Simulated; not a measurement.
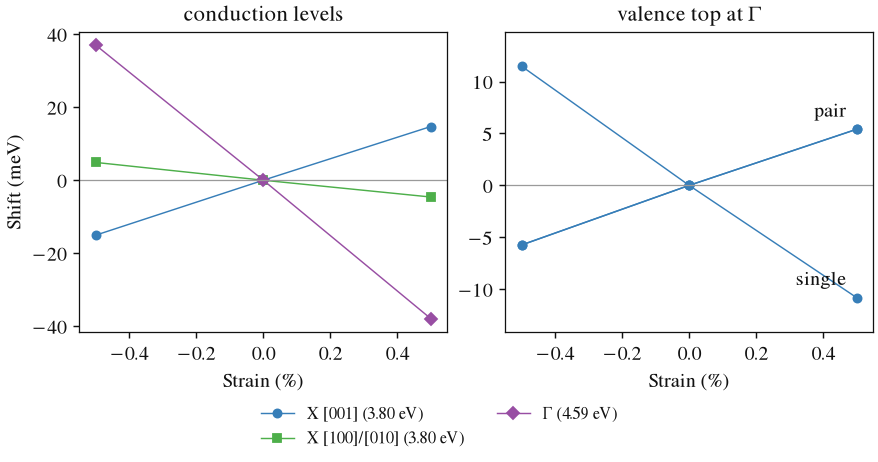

Shifts of the lowest conduction level at the points named, against the centre of the valence top at Γ (unstrained energies in the legend), and the splitting of that top about its centre. Directions are on the cubic axes.

System: rocksalt SrO, space group Fm-3m (No. 225), 2 atoms in the primitive cell, in a cell relaxed beforehand; cubic a = 5.161 Å. Here the cell is stretched along z by ±0.5 %, with x and y held, and the atoms are carried along without relaxing. Method: r2SCAN, built-in PAW set, no spin polarisation, no spin-orbit coupling, 8×8×8 k mesh, 500 eV cutoff, fixed occupations.

How fast does each conduction level move?

For each 1 % of strain: +30 meV at X [001], −9 meV at X [100]/[010] and −75 meV at Γ.

What shear deformation potential follows for the X valleys?

For the X valleys E[001] − E[100] = Ξu (εzz − εxx), and the splitting is +39 meV for 1 %, so Ξu = 3.9 eV.

How does the valence top split?

The threefold valence top splits at 33 meV for each 1 % of strain; under tension the single level lies below the pair. With E(single) − E(pair) = 3b (εzz − εxx), b = −1.11 eV.

The PAW data sets were made with another functional. LDA, GGA and most meta-GGA functionals understate gaps. Spin-orbit coupling, left out here, splits this threefold top even without strain.

Time and hardware: 3 timed runs behind this (inputs of 2 atoms) took 2.1 to 3.9 s of wall time each, on one thread of Intel Xeon 6975P-C (Granite Rapids). Launch command: `dft run input.yaml --threads 1 --pin off --max-ram 3072MiB --backend cpu --events-out ev --progress --plain --runs-dir out`. The hosts were shared, and the program was a development build.
